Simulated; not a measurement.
# Mg_i (void) (+2) in a 128-atom cell of C (Fd-3m), part 2 of 2

One charge state (+2) of a interstitial in C (Fd-3m), run in a cell of 128 host atoms with 1 Mg put in.

Plane-wave PAW DFT, PBEsol; relaxation and single points of a defect supercell at fixed charge in a uniform background.

So far: The structure; Relaxing the atoms, PBEsol.

## 3. Single point on the relaxed structure

Level of this step: plane-wave PAW DFT, PBEsol; single point of a charged defect supercell on the structure relaxed with PBEsol; PAW set soft_1.

The relaxed structure is kept and the sampling changed to a 2×2×2 shifted mesh. This run also reports how far each state near the gap is spread.

The sampling is now a 2×2×2 shifted mesh.

Input file qp2.point/input.yaml:

```yaml
crystal:
  checkpoint: "../qp2.relax.run"
  host: checkpoint
total_charge: 2
basis:
  ecutwfc: 420
  xc_grid: 2
hamiltonian:
  xc: pbesol
  pseudopotentials: { kind: paw, paw: { folder: soft_1 }, xc_functional: pbe }
kpoints:
  mp_grid: { grid: [2, 2, 2], shift: [0.5, 0.5, 0.5] }
scf:
  occupations: { method: fermi_dirac, width: 0.01 }
  max_iter: 100
output:
  forces: true
  eigenvalues: true
  charged_corrections:
    epsilon: 5.87
    static_epsilon: 5.87
    defect_position: [0.1875, 0.6875, 0.6875]
  eigenstates: { localisation: true }
  populations: true
  band_densities: [{ bands: [v1, v1] }, { bands: [c1, c1] }]
  write_density: true
  write_potential: true
  volumetric_format: npy
  elf: true
checkpoint:
  read: "../qp2.relax.run"
  write: "../qp2.point.run"
  compress: false
  write_wavefunctions: false
  write_every: 100000
```

Run with:

```bash
$ dft run input.yaml --threads 4 --pin off --max-ram 7536MiB --backend cpu --events-out ev --progress --plain --runs-dir out
```

Numbers of over 12 decimals in the logs are rounded to 6 here.

Output:

```text
[...]
crystal.checkpoint: the structure is that of <dir>, a `relax` run, at its step 7: its result, under pbesol at a charge of 2 e; 129 atoms read, 0 with a starting moment; crystal.structure_sha256 for this input is
[...]
Crystal: 129 atoms, lattice volume = 718.100 Å³
Basis set: ecut = 420 eV, 14163 PW (Γ), exchange–correlation on 144×144×144 points (8 copies of the dense FFT grid, shifted against one another)
Bands: 389, of which v1, the nominal top of the filled ones, is band 260 counted from 1 (259 counted from 0)
Symmetry: 1 space group operations
[...]
k-points: 4 of 8 (time reversal used)
[...]
iter 1 solved again at ethr=4.98e-6 eV; its pass at ethr=3.10e-3 eV (dr2=2.59e-2 eV) is discarded
[...]
SCF iter   6: F=-33500.627440 eV  HF=-33500.627440 eV  |F-HF|=5.03e-8  |Δ(HF+E_count)|=   1.83e-7  Δρ=3.46e-6  dr2=7.77e-8  ethr=1.92e-11  ⟨swp⟩=13.8  Hψ=10833  notcnv=0
SCF 1 converged in 6 iterations: F = -33500.627440 eV  dr2 = 7.77e-8
[...]
SCF converged after 6 iterations
Free energy (F): -33500.627440 eV
[...]
Internal energy: -33500.627440 eV  (E = F + TS)
E sigma→0 (E₀):  -33500.627440 eV
Fermi energy:    15.454582 eV
[...]
--- Forces (eV/Å), atoms counted from 1 ---
  atom   1  C      0.03697573     0.02542852     0.02533710
  atom   2  C     -0.04200007    -0.02855931    -0.02957615
  [... 21 atoms left out ...]
  atom  24  C      0.01371674     0.01087919    -0.03277138
  [... 5 atoms left out ...]
  atom  30  C      0.00839452    -0.03150569     0.01503467
  atom  31  C      0.11340592    -0.04417768    -0.05045466
  atom  32  C      0.00083575    -0.04212985    -0.04350404
  [... 21 atoms left out ...]
  atom  54  C     -0.03910651     0.00787429     0.01823958
  atom  55  C     -0.03284243     0.10592927    -0.03719028
  [... 5 atoms left out ...]
  atom  61  C     -0.04890142    -0.04601756     0.11051029
  atom  62  C     -0.04878113    -0.04532464     0.00675835
  atom  63  C     -0.00267320    -0.00191033    -0.01005109
  [... 65 atoms left out ...]
  atom 129  Mg     0.01771114     0.02302824     0.01774761
  max |Σ_I F_I| component: 3.19e-6 eV/Å
--- Charged-cell corrections in eV (Makov–Payne, q = +2.000 e, ε = 5.870) ---
[...]
E_corr1          = +1.582420  (monopole, q²α_M/2εL)
[...]
--- Band table (eV) ---
[...]
[... further k-points left out ...]
--- Löwdin populations: 129 sites ---
  site symbol       q [e]
     0      C      3.9792
     1      C      3.9752
  [... 21 atoms left out ...]
    23      C      4.0646
  [... 5 atoms left out ...]
    29      C      4.0644
    30      C      4.1001
    31      C      4.0662
  [... 21 atoms left out ...]
    53      C      4.0645
    54      C      4.0999
  [... 5 atoms left out ...]
    60      C      4.1002
    61      C      4.0661
    62      C      4.0984
  [... 65 atoms left out ...]
   128     Mg      8.2269
  spilling = 0.003313 (of n_electrons = 520.000000)
--- Band densities, each state counted as filled ---
  window                                       electrons  max residual (eV)  cut levels
  bands: [v1, v1]                               2.000000             2.2e-9           0
  bands: [c1, c1]                               2.000000             3.9e-4           1
```

It took 2 min on 4 threads of Arm Neoverse V2, shared host; peak memory 4.8 GiB; 7.7 min of CPU time.

Under PBEsol at a 2×2×2 shifted mesh the largest force component on this structure is 0.11 eV/Å, so it isn't at rest in these settings.

From eigenstates.tsv, first k-point; energies on the run's zero. The participation number counts the atoms that a state is spread over, of 129; bands count from 0.

```tsv
spin	band	energy (eV)	occupation	participation	largest share on	share
both	254	12.231	2.00	100.3	C82	0.02
both	255	12.511	2.00	121.1	C108	0.01
both	256	12.516	2.00	121.2	C108	0.01
both	257	13.034	2.00	118.9	C108	0.01
both	258	13.538	2.00	121.8	C98	0.01
both	259	13.544	2.00	121.8	C44	0.01
both	260	17.368	0.00	27.0	C55	0.08
both	261	17.368	0.00	27.1	C61	0.08
both	262	17.688	0.00	30.8	C63	0.11
both	263	17.730	0.00	34.8	C31	0.08
both	264	17.731	0.00	34.7	C55	0.08
```

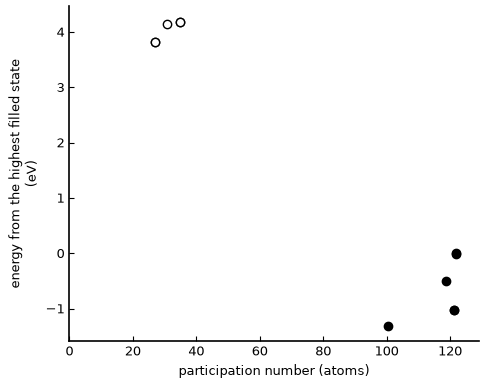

States next to the filling edge at the first k-point: energy against spread. Filled marks are occupied, open marks empty.

Under PBEsol at the first k-point of a 2×2×2 shifted mesh, the highest filled state is spread over 122 of 129 atoms, and the lowest empty one, 3.82 eV above it, is spread over 27 of 129 atoms.

Löwdin populations of the atoms near the centre, and their excess over far atoms of the same element, which can also hold differences between inequivalent host sites (the log counts sites from 0):

```tsv
atom	distance from the centre (Å)	electrons	excess
Mg129	0.01	8.227	-
C31	1.72	4.100	0.124
C61	1.72	4.100	0.124
C55	1.72	4.100	0.124
C63	1.73	4.098	0.122
C30	1.90	4.064	0.088
C24	1.90	4.065	0.088
C54	1.91	4.065	0.088
```

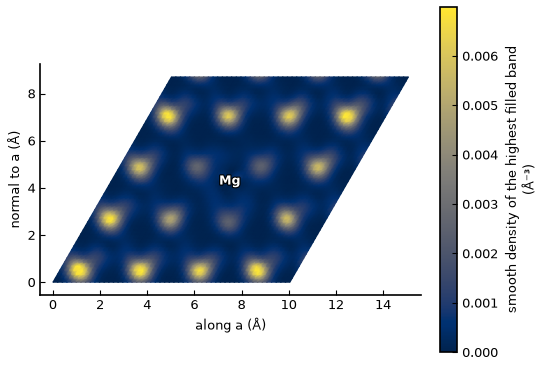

Smooth density of the highest filled band in the ac plane at fractional y = 0.688, through the centre, with atoms of Mg within 0.45 Å of it.

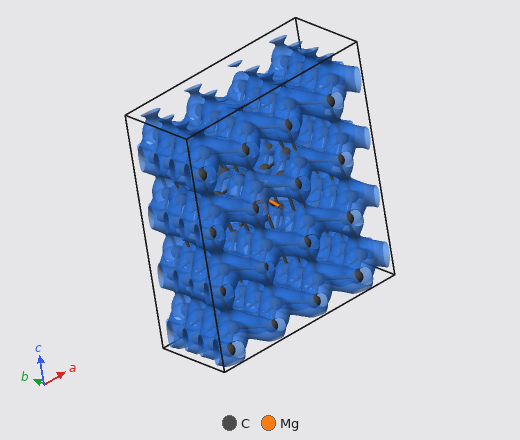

Surface of smooth density of the highest filled band = 0.004 Å⁻³, which holds about 70 % of the integral of its size.

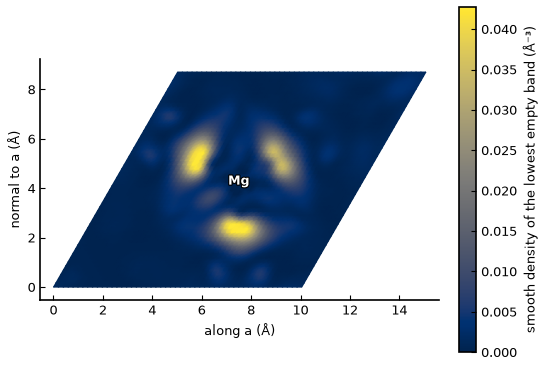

Smooth density of the lowest empty band in the ac plane at fractional y = 0.688, through the centre, with atoms of Mg within 0.45 Å of it.

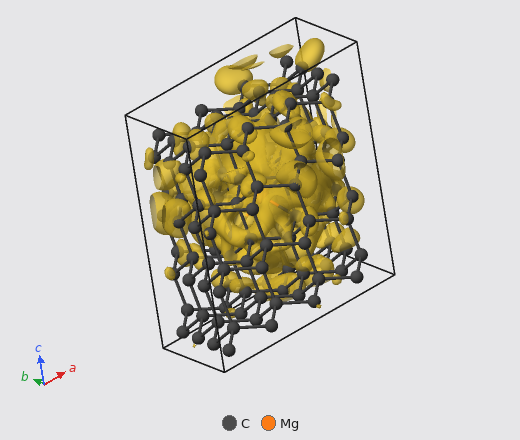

Surface of smooth density of the lowest empty band = 0.0035 Å⁻³, which holds about 70 % of the integral of its size.

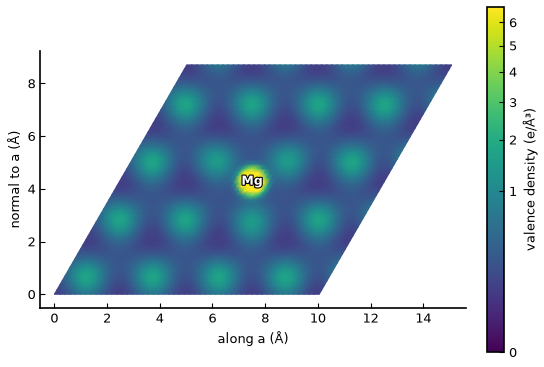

Valence density in the ac plane at fractional y = 0.688, through the centre, with atoms of Mg within 0.45 Å of it. It is the smooth field of the valence electrons, not physical close to the nuclei. The colour scale is stretched toward low values.

From the caveats of place-levels on the PBEsol run of this state at a 2×2×2 shifted mesh, each cut to its opening words:

- charge +2: it parts from the run at its places by a charge that spreads by about 1.9 Å along one vector (1.4 Å or more is wide), by its potential at epsilon 5.87, taken [...]

## 4. What came out

```
charge                                                                 : +2
total moment                                                           : none, the run has no spin polarisation
energy gained in the first finished relaxation of this state as set up : 14.28 eV, from the start as set up
largest displacement from the places given at the start                : 0.19 Å
neighbours of Mg129                                                    : C 1.72, C 1.72, C 1.72, C 1.72, C 1.90, C 1.90, C 1.91, C 1.91, C 1.91, C 1.91 Å
highest filled state at the first k-point                              : spread over 122 of 129 atoms
lowest empty state at the first k-point                                : 3.82 eV above it, spread over 27 of 129 atoms
```

In words: At charge +2 the cell relaxes by 14.28 eV from its start (a figure that depends in part on that start) in its first finished relaxation; after the last one (PBEsol) atoms stand up to 0.19 Å from the places given at the start; at the first k-point the highest filled state is spread over 122 of 129 atoms and the lowest empty one lies 3.82 eV above it. place-levels (PBEsol) holds charge +2 at 0 μB, and puts (+2/+1) at 1.76 eV above the valence top, with a gap of 4.02 eV. The energy fell by 14.284 eV from the randomly displaced start; against the sites as typed, C63 ends farthest off, by 0.19 Å, once the mean shift is taken out. Against a neutral run at the same places, place-levels reads the difference in charge as wide (1.86 Å where it is widest against the cell, wide from 1.42 Å); the carrier so read can be that of either run. Keep in mind: PBEsol makes the gap too small and tends to spread out bound carriers; force components of up to 0.11 eV/Å remain in a run at the final settings.

[Logs are printed without paths, hosts, clocks, repeated set-up lines and the standing remarks that a program may print on its own settings, such as how far it seeks lower states.]

[Hosts, paths, dates, database ids (printed as entryN), source tags and the programs' standing remarks are cut or masked in the printed files.]

[A defect's name tells the site on which it was built; relaxed atoms can leave that site.]

[For some hosts the program warned that the k-mesh of the response run may be too coarse for force constants and the static dielectric constant; such warnings are not shown here.]
